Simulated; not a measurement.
Run report: C4H8Cl3NSn, single-point calculation

The run: single-point calculation of C4H8Cl3NSn (SnCl3(pyrrolidide)). Method and program: RKS SPW92/def2-mTZVPP.

Some settings of this run were made unusual or wrong on purpose. The geometry comes from this level: PBE-D4/def2-SVP. Figures and captions count atoms from 1; the log counts them from 0 in places.

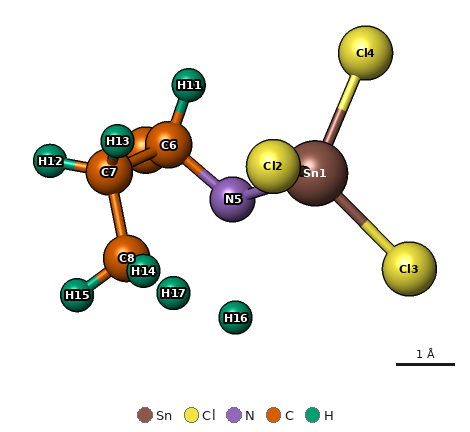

Figure 1. The input geometry (ball-and-stick view, seen at a tilt; atoms are numbered from 1 in the order of the input). Sticks mark near contacts. Bond lengths as drawn: Cl–Sn 2.35 to 2.38 Å, C–C 1.09 to 1.56 Å, C–H 0.05 to 1.11 Å, C–N 1.47 Å and N–Sn 2.07 Å.

### Outcome

| quantity | value |
| --- | --- |
| outcome | converged |
| total energy | −47627.9377 eV |
| SCF solution under orbital rotations | stable |
| largest force (length of the vector) | 33281.669 eV/Å |
| dipole moment | 3.91 D |
| hardware | 4 threads of Arm Neoverse V2, 23 GiB of memory available, shared host |
| wall time | 6 s (CPU time 21 s) |
| peak memory | 0.69 GiB |

The input was spoiled on purpose: two atoms are placed far too close. The program still converged, but the numbers can't be taken as results for the intended system.

### Input file
```yaml
crystal:
  periodic: [false, false, false]
  atoms:
    - {symbol: Sn, position_ang: [1.070386, 1.806528, 0.732796]}
    - {symbol: Cl, position_ang: [1.147913, 0.790938, 2.888476]}
    - {symbol: Cl, position_ang: [3.292863, 2.187127, 0.053395]}
    - {symbol: Cl, position_ang: [-0.109397, 3.832347, 0.952095]}
    - {symbol: N, position_ang: [0.146835, 0.715394, -0.758045]}
    - {symbol: C, position_ang: [-1.263518, 0.386406, -0.480307]}
    - {symbol: C, position_ang: [-1.260600, -0.939929, 0.318080]}
    - {symbol: C, position_ang: [0.100392, -1.601557, -0.043557]}
    - {symbol: C, position_ang: [-1.710091, 0.244618, -1.468471]}
    - {symbol: H, position_ang: [-1.760091, 0.244618, -1.468471]}
    - {symbol: H, position_ang: [-1.786267, 1.227572, 0.018654]}
    - {symbol: H, position_ang: [-2.129564, -1.576877, 0.059917]}
    - {symbol: H, position_ang: [-1.315189, -0.734249, 1.406059]}
    - {symbol: H, position_ang: [0.724014, -1.728025, 0.864124]}
    - {symbol: H, position_ang: [-0.017746, -2.602477, -0.503609]}
    - {symbol: H, position_ang: [1.870999, -0.547800, -0.948750]}
    - {symbol: H, position_ang: [0.523768, -0.862369, -2.073464]}
basis:
  gaussian: {orbitals: def2-mTZVPP, final_grid: {core_spheres: 5, valence_spheres: 4, degree: 11}}
hamiltonian: {xc: {name: SPW92}, pseudopotentials: {relativity: none}}
scf: {omitted_lower_state_checks: [starts]}
output: {forces: true}
```

Command:
```bash
dft run in.yaml --threads 4 --pin off --events-out ev --progress --plain --max-ram 6963MiB
```

### What the program printed
```
Functional definition: SPW92
  name "SPW92"
  cite "Dirac, Proc. Camb. Phil. Soc. 26, 376 (1930) doi:10.1017/S0305004100016108"
  cite "Slater, Phys. Rev. 81, 385 (1951) doi:10.1103/PhysRev.81.385"
  cite "Perdew & Wang, Phys. Rev. B 45, 13244 (1992) doi:10.1103/PhysRevB.45.13244"
  exchange = slater_x
  correlation = pw_c
these checks for a lower state are left out or cut short: starts
2517 factors; their error is unknown
mean field evaluation 1: about -47501.1144 eV, gradient 2.3e2 eV
mean field evaluation 2: about -45605.4067 eV, gradient 5.1e2 eV
mean field evaluation 4: about -47488.9577 eV, gradient 2.0e2 eV
mean field evaluation 8: about -47631.6618 eV, gradient 6.9e0 eV
mean field evaluation 16: about -47627.9377 eV, gradient 3.3e-3 eV
mean field -47627.93765524 eV, -1750.2944254543 hartree, gradient 1.4e-5 eV, S^2 0.000000; 0 other end points of the search recorded, 0 dependent functions left out
the calculation of the forces begins
reference -47627.93770216 eV, -1750.2944271787 hartree; 56, 56 occupied and 201, 201 virtual orbitals, 2517 factors
Total energy: -47627.93770216 eV, -1750.2944271787 hartree
Atom 0 at     1.070386     1.806528     0.732796 Å, force    -0.056608     0.499222     0.002982 eV/Å
Atom 1 at     1.147913     0.790938     2.888476 Å, force     0.944086     0.134043    -0.846277 eV/Å
Atom 2 at     3.292863     2.187127     0.053395 Å, force    -0.642724     0.239910    -0.846455 eV/Å
Atom 3 at    -0.109397     3.832347     0.952095 Å, force    -0.054558    -0.306517     0.745752 eV/Å
Atom 4 at     0.146835     0.715394    -0.758045 Å, force     1.204424     0.386646    -1.127214 eV/Å
Atom 5 at    -1.263518     0.386406    -0.480307 Å, force     8.637643     1.546284    17.852002 eV/Å
Atom 6 at    -1.260600    -0.939929     0.318080 Å, force     2.676158    -3.566011     1.420498 eV/Å
Atom 7 at     0.100392    -1.601557    -0.043557 Å, force    -2.646716    -0.528482     3.377677 eV/Å
Atom 8 at    -1.710091     0.244618    -1.468471 Å, force 33271.451031   -59.870815   159.885774 eV/Å
Atom 9 at    -1.760091     0.244618    -1.468471 Å, force -33281.126551    58.223653  -180.855424 eV/Å
Atom 10 at    -1.786267     1.227572     0.018654 Å, force    -0.013955     0.858624     1.401006 eV/Å
Atom 11 at    -2.129564    -1.576877     0.059917 Å, force     0.161440     0.420914    -0.241082 eV/Å
Atom 12 at    -1.315189    -0.734249     1.406059 Å, force     0.362081     0.151958    -0.005704 eV/Å
Atom 13 at     0.724014    -1.728025     0.864124 Å, force     0.323923     0.575535    -0.309860 eV/Å
Atom 14 at    -0.017746    -2.602477    -0.503609 Å, force     0.454461     0.634178    -0.960682 eV/Å
Atom 15 at     1.870999    -0.547800    -0.948750 Å, force    -2.180827    -0.734533    -0.496268 eV/Å
Atom 16 at     0.523768    -0.862369    -2.073464 Å, force     0.506690     1.335391     1.003275 eV/Å
Dipole moment:    -0.069429    -0.803617     0.107137 e Å
Checks for a lower state left out: starts
```
